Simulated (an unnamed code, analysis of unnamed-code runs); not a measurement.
# [AlO4]0 centre in alpha-quartz: hyperfine coupling, PBEsol

How near does this set-up come to the measured hyperfine coupling? Subject: [AlO4]0 centre in alpha-quartz. Set-up: PBEsol, 72-site cell, PBEsol lattice, 420 eV, k: the single point 1/4 1/4 1/4 then 2x2x2 shifted 0.5 0.5 0.5, started with the impurity moved along one bond. The model is a cell of 72 host atoms with 1 Si taken out and 1 Al put in. The isotropic coupling follows from the spin density at the nucleus, the nuclear g-factor and the total spin. A local or semilocal functional is the cheapest first rung.

Measured beforehand: 17O that bears the hole, isotropic, printed as -26.0 G: -72.86 MHz, by EPR (quoted in “Hybrid functional calculations of the Al impurity in α-quartz: Hole localization and electron paramagnetic resonance parameters”, 2011, Roland Gillen and John Robertson, quoting earlier work (1981)). 27Al, isotropic, printed as -5.8 G: -16.25 MHz, by EPR (quoted in “Hybrid functional calculations of the Al impurity in α-quartz: Hole localization and electron paramagnetic resonance parameters”, 2011, Roland Gillen and John Robertson, quoting earlier work (1981)). The calculation is set beside it at the end.

Main program and level: unnamed code; plane-wave PAW DFT, PBEsol; relaxation of all atoms of a defect supercell.

### Step 1. The structure

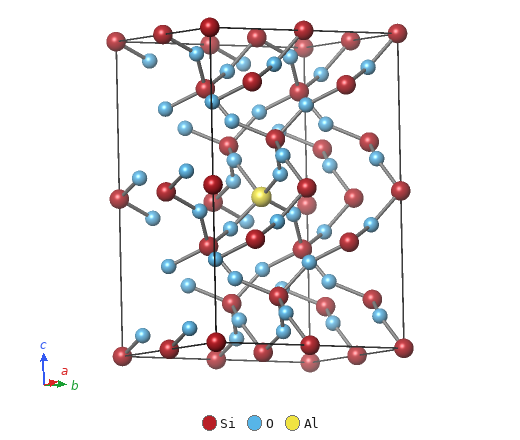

The cell as given, slightly off an axis (silicon red, oxygen blue, aluminium yellow). Bonds to atoms that aren't drawn are left out. Some periodic images of atoms are drawn too.

The cell holds 72 atoms: 23 Si, 48 O and 1 Al. Cell: a = 9.895 Å, b = 9.895 Å, c = 10.881 Å, α = 90.0°, β = 90.0°, γ = 120.0°. It derives from SiO2 (space group P3_221). Nearest the centre at fractional (0.265, 0.265, 0.500): Al12 at 0.10 Å, O15 at 1.62 Å, O9 at 1.62 Å, O4 at 1.62 Å, O16 at 1.74 Å, Si47 at 3.08 Å, Si19 at 3.08 Å, Si11 at 3.08 Å.

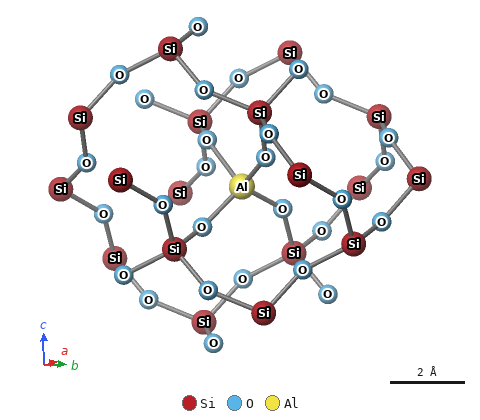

The atoms within 5 Å of the centre.

The host's primitive cell comes from a first run (plane-wave PAW DFT, PBEsol; relaxation of the host's cell and atoms): vectors of 4.948, 4.948 and 5.441 Å. That is 12.82 Å³ an atom, 1.9 % over the diffraction cell's volume. The supercell is built on it.

### Step 2. Relaxation, charge 0

Every later number rests on the structure around the defect, so the atoms are relaxed at the host's lattice first.

relax/input.yaml

```yaml
relax:
  f_tol: 0.02
  max_steps: 80
  random_displacement: { amplitude: 0.01, seed: 282 }
crystal:
  lattice:
    - [9.89538435, 0.0, 0.0]
    - [-4.94769217, 8.56965422, 0.0]
    - [0.0, 0.0, 10.88145158]
  atoms:
    - { symbol: Si, position: [0.235156968, 0.0, 0.333333333] }
    - { symbol: Si, position: [0.0, 0.235156968, 0.166666667] }
    - { symbol: Si, position: [0.264843032, 0.264843032, 0.0] }
    - { symbol: O, position: [0.206257891, 0.133500935, 0.392738093] }
    - { symbol: O, position: [0.366499065, 0.072756956, 0.226071426] }
    - { symbol: O, position: [0.427243044, 0.293742109, 0.059404759] }
    - { symbol: O, position: [0.133500935, 0.206257891, 0.107261907] }
    - { symbol: O, position: [0.072756956, 0.366499065, 0.273928574] }
    - { symbol: O, position: [0.293742109, 0.427243044, 0.440595241] }
    - { symbol: Si, position: [0.235156968, 0.0, 0.833333333] }
    - { symbol: Si, position: [0.0, 0.235156968, 0.666666667] }
    - { symbol: Al, position: [0.272935935, 0.268437109, 0.493392426] }
    - { symbol: O, position: [0.206257891, 0.133500935, 0.892738093] }
    - { symbol: O, position: [0.366499065, 0.072756956, 0.726071426] }
    - { symbol: O, position: [0.427243044, 0.293742109, 0.559404759] }
    - { symbol: O, position: [0.123793181, 0.201940331, 0.615192834] }
    - { symbol: O, position: [0.072756956, 0.366499065, 0.773928574] }
    - { symbol: O, position: [0.293742109, 0.427243044, 0.940595241] }
    - { symbol: Si, position: [0.235156968, 0.5, 0.333333333] }
    - { symbol: Si, position: [0.0, 0.735156968, 0.166666667] }
    - { symbol: Si, position: [0.264843032, 0.764843032, 0.0] }
    - { symbol: O, position: [0.206257891, 0.633500935, 0.392738093] }
    - { symbol: O, position: [0.366499065, 0.572756956, 0.226071426] }
    - { symbol: O, position: [0.427243044, 0.793742109, 0.059404759] }
    - { symbol: O, position: [0.133500935, 0.706257891, 0.107261907] }
    - { symbol: O, position: [0.072756956, 0.866499065, 0.273928574] }
    - { symbol: O, position: [0.293742109, 0.927243044, 0.440595241] }
    - { symbol: Si, position: [0.235156968, 0.5, 0.833333333] }
    - { symbol: Si, position: [0.0, 0.735156968, 0.666666667] }
    - { symbol: Si, position: [0.264843032, 0.764843032, 0.5] }
    - { symbol: O, position: [0.206257891, 0.633500935, 0.892738093] }
    - { symbol: O, position: [0.366499065, 0.572756956, 0.726071426] }
    - { symbol: O, position: [0.427243044, 0.793742109, 0.559404759] }
    - { symbol: O, position: [0.133500935, 0.706257891, 0.607261907] }
    - { symbol: O, position: [0.072756956, 0.866499065, 0.773928574] }
    - { symbol: O, position: [0.293742109, 0.927243044, 0.940595241] }
    - { symbol: Si, position: [0.735156968, 0.0, 0.333333333] }
    - { symbol: Si, position: [0.5, 0.235156968, 0.166666667] }
    - { symbol: Si, position: [0.764843032, 0.264843032, 0.0] }
    - { symbol: O, position: [0.706257891, 0.133500935, 0.392738093] }
    - { symbol: O, position: [0.866499065, 0.072756956, 0.226071426] }
    - { symbol: O, position: [0.927243044, 0.293742109, 0.059404759] }
    - { symbol: O, position: [0.633500935, 0.206257891, 0.107261907] }
    - { symbol: O, position: [0.572756956, 0.366499065, 0.273928574] }
    - { symbol: O, position: [0.793742109, 0.427243044, 0.440595241] }
    - { symbol: Si, position: [0.735156968, 0.0, 0.833333333] }
    - { symbol: Si, position: [0.5, 0.235156968, 0.666666667] }
    - { symbol: Si, position: [0.764843032, 0.264843032, 0.5] }
    - { symbol: O, position: [0.706257891, 0.133500935, 0.892738093] }
    - { symbol: O, position: [0.866499065, 0.072756956, 0.726071426] }
    - { symbol: O, position: [0.927243044, 0.293742109, 0.559404759] }
    - { symbol: O, position: [0.633500935, 0.206257891, 0.607261907] }
    - { symbol: O, position: [0.572756956, 0.366499065, 0.773928574] }
    - { symbol: O, position: [0.793742109, 0.427243044, 0.940595241] }
    - { symbol: Si, position: [0.735156968, 0.5, 0.333333333] }
    - { symbol: Si, position: [0.5, 0.735156968, 0.166666667] }
    - { symbol: Si, position: [0.764843032, 0.764843032, 0.0] }
    - { symbol: O, position: [0.706257891, 0.633500935, 0.392738093] }
    - { symbol: O, position: [0.866499065, 0.572756956, 0.226071426] }
    - { symbol: O, position: [0.927243044, 0.793742109, 0.059404759] }
    - { symbol: O, position: [0.633500935, 0.706257891, 0.107261907] }
    - { symbol: O, position: [0.572756956, 0.866499065, 0.273928574] }
    - { symbol: O, position: [0.793742109, 0.927243044, 0.440595241] }
    - { symbol: Si, position: [0.735156968, 0.5, 0.833333333] }
    - { symbol: Si, position: [0.5, 0.735156968, 0.666666667] }
    - { symbol: Si, position: [0.764843032, 0.764843032, 0.5] }
    - { symbol: O, position: [0.706257891, 0.633500935, 0.892738093] }
    - { symbol: O, position: [0.866499065, 0.572756956, 0.726071426] }
    - { symbol: O, position: [0.927243044, 0.793742109, 0.559404759] }
    - { symbol: O, position: [0.633500935, 0.706257891, 0.607261907] }
    - { symbol: O, position: [0.572756956, 0.866499065, 0.773928574] }
    - { symbol: O, position: [0.793742109, 0.927243044, 0.940595241] }
basis:
  ecutwfc: 420
  xc_grid: 2
hamiltonian:
  xc: pbesol
kpoints:
  mp_grid: { grid: [1, 1, 1], shift: [0.25, 0.25, 0.25] }
magnetization:
  spin_polarized: true
  initial_magnetization: 1
  spin_locking: { lock_magnetization: hard }
scf:
  occupations: { method: fermi_dirac, width: 0.01 }
  max_iter: 120
output:
  forces: true
checkpoint:
  write: "../relax.run"
  compress: false
  write_wavefunctions: true
  write_every: 100000
```

The run is started by

```sh
dft run input.yaml --threads 2 --pin off --max-ram 3768MiB --backend cpu --events-out ev --progress --plain --runs-dir out
```

Numbers of over 12 decimals in the logs are rounded to 6 here.

What it wrote:

```text
[... repeated set-up lines and file paths are left out, and long positions are rounded to six places ...]
Engine: dft, x86_64-unknown-linux-gnu
Pseudopotentials: kind: paw
Pseudopotential: Si, paw, valence charge 4, recommended cutoff 420 eV (normal), Si.paw
Pseudopotential: O, paw, valence charge 6, recommended cutoff 420 eV (normal), O.paw
Pseudopotential: Al, paw, valence charge 3, recommended cutoff 420 eV (normal), Al.paw
Functional definition: PBEsol
  exchange = pbesol_x
  correlation = pbesol_c
Crystal: 72 atoms, lattice volume = 922.747 Å³
Basis set: ecut = 420 eV, 18049 PW (Γ), exchange–correlation on 144×144×150 points (8 copies of the dense FFT grid, shifted against one another)
Bands: 264, of which v1, the nominal top of the filled ones, is band 192 counted from 1 (191 counted from 0)
Symmetry: 1 space group operations
k-points: 1
Non-local potential: Si, projectors of the file, l = 0: 2, l = 1: 2, l = 2: 2
Non-local potential: O, projectors of the file, l = 0: 2, l = 1: 2, l = 2: 1
Non-local potential: Al, projectors of the file, l = 0: 2, l = 1: 2, l = 2: 1
PAW form: soft (Blöchl's): semilocal exchange-correlation on the pseudo side does not see the compensation charge
PAW frozen core: Si, regenerated for the run's functional, and the local potential with it (the file was generated under x = pbe(κ = 0.804, μ = 0.219515), c = pbe(β = 0.066725))
PAW frozen core: O, regenerated for the run's functional, and the local potential with it (the file was generated under x = pbe(κ = 0.804, μ = 0.219515), c = pbe(β = 0.066725))
PAW frozen core: Al, regenerated for the run's functional, and the local potential with it (the file was generated under x = pbe(κ = 0.804, μ = 0.219515), c = pbe(β = 0.066725))
PAW one-centre angular grid: Si, 110 points (default); XC on 64 Gauss nodes
PAW one-centre angular grid: O, 110 points (default); XC on 64 Gauss nodes
PAW one-centre angular grid: Al, 110 points (default); XC on 64 Gauss nodes
Initial density: superposition of atomic densities (chi_scale 0.1, normalization cell, long waves kept (reshape's long-wave potential 0.03 eV rms))
Starting moments: Σ|m| = 1 μB on 72 of 72 sites
Initial wavefunctions: pseudopotential atomic-orbital guess
Functional: x = pbesol(κ = 0.804, μ = 0.123457), c = pbesol(β = 0.046)
SCF iter   1: F=—  HF=-41853.965784 eV  |F-HF|=—  |Δ(HF+E_count)|=         —  Δρ=6.03e-2 (↑6.03e-2 ↓5.93e-2)  dr2=1.24e2  dr2_m=1.53e-2  M=1.000 μB ∫|m|=1.007 μB  β_m=0.30  ethr=3.10e-3  ⟨swp⟩=6.0  Hψ=2144  notcnv=0  defer=120
preconditioner: auto → Kerker (q_TF=auto, 2.356 Å⁻¹)  [metal: Δε(μ)=0.007 eV  Ē_g=17.729 eV  σ=0.010 eV  W_gap=0.16  n_scr=212 (ndim 8)  ℏωp=23.9 eV  f_vac=0.004  D(μ)=53.91/eV (n_scr^D=562)]
spin=Collinear: Kerker preconditioning applied to the charge; magnetization (m = ρ↑ − ρ↓) channel mixes plain (no charge-response kernel on spin).
SCF iter   2: F=—  HF=-41827.971932 eV  |F-HF|=—  |Δ(HF+E_count)|=    2.60e1  Δρ=3.31e-2 (↑3.31e-2 ↓3.31e-2)  dr2=3.92e1  dr2_m=1.27e-1  M=1.000 μB ∫|m|=1.035 μB  β_m=0.46  ethr=3.10e-3  ⟨swp⟩=2.0  Hψ=970  notcnv=0  defer=136
SCF iter   3: F=—  HF=-41818.360224 eV  |F-HF|=—  |Δ(HF+E_count)|=    9.61e0  Δρ=1.63e-2 (↑1.28e-2 ↓1.63e-2)  dr2=5.52e0  dr2_m=1.34e-1  M=1.000 μB ∫|m|=1.102 μB  β_m=0.55  ethr=3.10e-3  ⟨swp⟩=3.0  Hψ=790  notcnv=0  defer=136
SCF iter   4: F=—  HF=-41818.122143 eV  |F-HF|=—  |Δ(HF+E_count)|=   2.38e-1  Δρ=1.60e-2 (↑6.63e-3 ↓1.60e-2)  dr2=4.21e0  dr2_m=3.23e-1  M=1.000 μB ∫|m|=1.128 μB  β_m=0.50  ethr=1.44e-3  ⟨swp⟩=2.0  Hψ=906  notcnv=0  defer=136
SCF iter   5: F=—  HF=-41817.877113 eV  |F-HF|=—  |Δ(HF+E_count)|=   2.45e-1  Δρ=1.17e-2 (↑1.90e-3 ↓1.17e-2)  dr2=1.83e0  dr2_m=2.65e-1  M=1.000 μB ∫|m|=1.123 μB  β_m=0.41  ethr=1.10e-3  ⟨swp⟩=2.0  Hψ=863  notcnv=0  defer=136
SCF iter   6: F=—  HF=-41817.790380 eV  |F-HF|=—  |Δ(HF+E_count)|=   8.67e-2  Δρ=6.45e-3 (↑1.52e-3 ↓6.45e-3)  dr2=4.39e-1  dr2_m=7.81e-2  M=1.000 μB ∫|m|=1.105 μB  β_m=0.37  ethr=4.77e-4  ⟨swp⟩=2.0  Hψ=396  notcnv=0  defer=136
SCF iter   7: F=—  HF=-41817.784086 eV  |F-HF|=—  |Δ(HF+E_count)|=   6.29e-3  Δρ=4.05e-3 (↑1.26e-3 ↓4.05e-3)  dr2=1.89e-1  dr2_m=3.32e-2  M=1.000 μB ∫|m|=1.101 μB  β_m=0.49  ethr=1.15e-4  ⟨swp⟩=2.0  Hψ=606  notcnv=0  defer=136
SCF iter   8: F=—  HF=-41817.809505 eV  |F-HF|=—  |Δ(HF+E_count)|=   2.54e-2  Δρ=2.61e-3 (↑7.20e-4 ↓2.61e-3)  dr2=8.03e-2  dr2_m=1.40e-2  M=1.000 μB ∫|m|=1.088 μB  β_m=0.54  ethr=4.93e-5  ⟨swp⟩=2.5  Hψ=658  notcnv=0  defer=136
SCF iter   9: F=—  HF=-41817.830767 eV  |F-HF|=—  |Δ(HF+E_count)|=   2.13e-2  Δρ=1.94e-3 (↑6.35e-4 ↓1.94e-3)  dr2=5.80e-2  dr2_m=5.25e-3  M=1.000 μB ∫|m|=1.090 μB  β_m=0.43  ethr=2.10e-5  ⟨swp⟩=3.0  Hψ=699  notcnv=0  defer=136
SCF iter  10: F=—  HF=-41817.829023 eV  |F-HF|=—  |Δ(HF+E_count)|=   1.74e-3  Δρ=8.88e-4 (↑2.54e-4 ↓8.88e-4)  dr2=6.77e-3  dr2_m=1.51e-3  M=1.000 μB ∫|m|=1.088 μB  β_m=0.44  ethr=1.52e-5  ⟨swp⟩=2.0  Hψ=800  notcnv=0  defer=136
SCF iter  11: F=—  HF=-41817.829494 eV  |F-HF|=—  |Δ(HF+E_count)|=   4.71e-4  Δρ=4.46e-4 (↑1.41e-4 ↓4.46e-4)  dr2=1.78e-3  dr2_m=3.73e-4  M=1.000 μB ∫|m|=1.089 μB  β_m=0.64  ethr=1.77e-6  ⟨swp⟩=2.0  Hψ=400  notcnv=0  defer=136
[...]
SCF iter  16: F=—  HF=-41817.830979 eV  |F-HF|=—  |Δ(HF+E_count)|=   1.22e-6  Δρ=1.12e-5 (↑3.71e-6 ↓1.12e-5)  dr2=1.95e-6  dr2_m=2.20e-7  M=1.000 μB ∫|m|=1.089 μB  β_m=0.50  ethr=1.93e-9  ⟨swp⟩=3.0  Hψ=1163  notcnv=0
SCF iter  17: F=—  HF=-41817.830979 eV  |F-HF|=—  |Δ(HF+E_count)|=   2.95e-7  Δρ=7.21e-6 (↑1.43e-6 ↓7.21e-6)  dr2=6.53e-7  dr2_m=1.04e-7  M=1.000 μB ∫|m|=1.089 μB  β_m=0.41  ethr=5.09e-10  ⟨swp⟩=2.0  Hψ=914  notcnv=0
SCF iter  18: F=-41817.830979 eV  HF=-41817.830979 eV  |F-HF|=1.00e-8  |Δ(HF+E_count)|=   4.86e-8  Δρ=1.80e-6 (↑8.10e-7 ↓1.80e-6)  dr2=4.87e-8  dr2_m=7.55e-9  M=1.000 μB ∫|m|=1.089 μB  ethr=1.70e-10  ⟨swp⟩=2.0  Hψ=873  notcnv=0
SCF 1 converged in 18 iterations: F = -41817.830979 eV  dr2 = 4.87e-8
  greatest PAW one-centre occupation: 0.870 electrons in one spin orbital (limit 2), on the O atom at site 15 (counted from 0), in its partial waves of l = 0
relax step   1: F+E_penalty+E_count = -41817.83097938 eV  Δ(F+E_penalty+E_count) = +0.000e0 eV  max|allowed force component| = 4.706e0 eV/Å  Δτ_max = 0.0000 Å  (18 SCF iters, dr2 threshold 1.00e-5 eV, accepted)
[...]
relax step   2: F+E_penalty+E_count = -41818.53098851 eV  Δ(F+E_penalty+E_count) = -7.000e-1 eV  max|allowed force component| = 2.655e0 eV/Å  Δτ_max = 0.0581 Å  (10 SCF iters, dr2 threshold 1.00e-4 eV, accepted)
relax step   3: F+E_penalty+E_count = -41819.02678898 eV  Δ(F+E_penalty+E_count) = -4.958e-1 eV  max|allowed force component| = 1.921e-1 eV/Å  Δτ_max = 0.1277 Å  (10 SCF iters, dr2 threshold 1.00e-4 eV, accepted)
relax step   4: F+E_penalty+E_count = -41819.03440484 eV  Δ(F+E_penalty+E_count) = -7.616e-3 eV  max|allowed force component| = 1.265e-1 eV/Å  Δτ_max = 0.0703 Å  (13 SCF iters, dr2 threshold 2.31e-6 eV, accepted)
relax step   5: F+E_penalty+E_count = -41819.03899780 eV  Δ(F+E_penalty+E_count) = -4.593e-3 eV  max|allowed force component| = 3.051e-2 eV/Å  Δτ_max = 0.0338 Å  (10 SCF iters, dr2 threshold 1.00e-6 eV, accepted)
[...]
relax step   6: F+E_penalty+E_count = -41819.03924150 eV  Δ(F+E_penalty+E_count) = -2.437e-4 eV  max|allowed force component| = 1.334e-2 eV/Å  Δτ_max = 0.0067 Å  (10 SCF iters, accepted)
NSCF: frozen V_eff on 1 k-points
the band table was solved once a step of the walk had ended and its energy, with any forces and stress, was formed, with the checks that follow a solve (2573 applications of the Hamiltonian). They found nothing against the state; [...]
SCF converged after 10 iterations
Stability checked in part: among states of this total moment the steps that led to this state did not find it unstable. No probe was made; neither looks for a lower state of another moment (fixed_total_moment; see scf.lower_state_search)
Magnetization: 1.0000 μB (192.0000 up, 191.0000 down)
Absolute magnetization: 1.1020 μB (∫|ρ↑−ρ↓|, with the PAW one-centre terms)
Spin contamination: 0.0012 ħ² per cell (⟨S²⟩ above its minimum at these occupations)
Per-site moments (μB) at R_I (Å): [(-0.000867675, 0.663642), (-3.341622882333141e-5, 0.668131), (-6.108848267163024e-5, 0.668737), [... 69 left out ...]
Free energy (F): -41819.039242 eV
Harris-Foulkes:  -41819.039242 eV  (|F-HF|=3.68e-9)
Internal energy: -41819.038441 eV  (E = F + TS)
E sigma→0 (E₀):  -41819.038841 eV
Entropy (-TS):   -0.000801 eV (-0.011 meV/atom)
Fermi energy:    2.361680 (↑ 5.500914, ↓ 2.361680) eV
--- Per-component energies (eV) ---
  E_band       = -1716.671958
  E_kinetic    = 9593.045569
  E_local      = -23577.649421  (includes V_loc(G=0)·N_el)
  E_nonlocal   = 2890.423848
  E_hartree    = 8419.157731
  E_xc         = -4818.885433
  E_vxc        = -5626.196085  (∫ρ·V_xc dr)
  E_paw        = -19294.911933  (= ΣΔE_a)
  E_vpaw       = -1834.735166  (= ΣTr[D̂ρ^β])
  E_aug_tail   = 0.124196  (compensation charges beyond the density's cutoff)
  E_ewald      = -15032.781850
  E_core_change = 2.438854  (= ΣΔE_core)
  E_smearing   = -0.000801  (= −TS)
  E_closure    = 0.000000  (closes the sum)
  Σ components = -41819.039242   (vs F -41819.039242, Δ=0.00e0)
--- Forces (eV/Å), atoms counted from 1 ---
  atom   1  Si     0.00415322     0.00688874     0.00372194
  atom   2  Si    -0.00117068    -0.00150267    -0.00587831
  [... 1 atom left out ...]
  atom   4  O      0.00060478    -0.00110742    -0.00087541
  [... 4 atoms left out ...]
  atom   9  O      0.00374888    -0.00316178     0.00024808
  [... 1 atom left out ...]
  atom  11  Si    -0.00226374     0.00074561    -0.00490804
  atom  12  Al     0.00209180    -0.00360647     0.00406543
  [... 1 atom left out ...]
  atom  14  O      0.00125984     0.00170828    -0.00160700
  atom  15  O     -0.00579809    -0.00031842    -0.00171606
  atom  16  O     -0.00148871     0.00083507     0.00202156
  [... 2 atoms left out ...]
  atom  19  Si    -0.00275611     0.00873379    -0.00008469
  [... 27 atoms left out ...]
  atom  47  Si     0.00977240     0.00354745     0.00034746
  [... 25 atoms left out ...]
  max |Σ_I F_I| component: 2.17e-6 eV/Å
--- Band table (eV) ---
  k-point 0 ↑: bands = ["-16.8636", "-16.7261", "-16.6952", "-16.6400", [... 256 left out ...] "13.9508", "14.0234", "14.0702", "14.1207"]
  k-point 0 ↓: bands = ["-16.8548", "-16.7142", "-16.6860", "-16.6313", [... 256 left out ...] "13.9583", "14.0331", "14.0769", "14.1308"]
--- Relaxed structure (6 steps of the walk, 6 accepted, 0 SCFs on fresh bases) ---
  F+E_penalty+E_count = -41819.03924150 eV   max|allowed force component| = 1.334e-2 eV/Å
  atoms:
    - { symbol: Si, position: [0.232422, -0.001046, 0.330705] }
    - { symbol: Si, position: [0.001828, 0.235448, 0.167463] }
    [... 1 atom left out ...]
    - { symbol: O, position: [0.203181, 0.134435, 0.382641] }
    [... 4 atoms left out ...]
    - { symbol: O, position: [0.298448, 0.446413, 0.441244] }
    [... 1 atom left out ...]
    - { symbol: Si, position: [-0.000589, 0.233221, 0.669604] }
    - { symbol: Al, position: [0.272402, 0.272259, 0.500263] }
    [... 1 atom left out ...]
    - { symbol: O, position: [0.369264, 0.071258, 0.726632] }
    - { symbol: O, position: [0.446861, 0.297875, 0.558278] }
    - { symbol: O, position: [0.135627, 0.204380, 0.618668] }
    [... 2 atoms left out ...]
    - { symbol: Si, position: [0.232808, 0.506260, 0.331857] }
    [... 27 atoms left out ...]
    - { symbol: Si, position: [0.506824, 0.232714, 0.667910] }
    [... 25 atoms left out ...]
```

It took 2.8 min on 2 threads of Intel Xeon Platinum 8559C (Emerald Rapids), shared host; peak memory 2.8 GiB.

(Continued in part 2 of 2.)

[Logs are printed without paths, hosts, clocks, repeated set-up lines and the standing remarks that a program may print on its own settings, such as how far it seeks lower states.]

[Hosts, paths, dates, database ids (printed as entryN), source tags and the programs' standing remarks are cut or masked in the printed files.]

[For some hosts the program warned that the k-mesh of the response run may be too coarse for force constants and the static dielectric constant; such warnings are not shown here.]
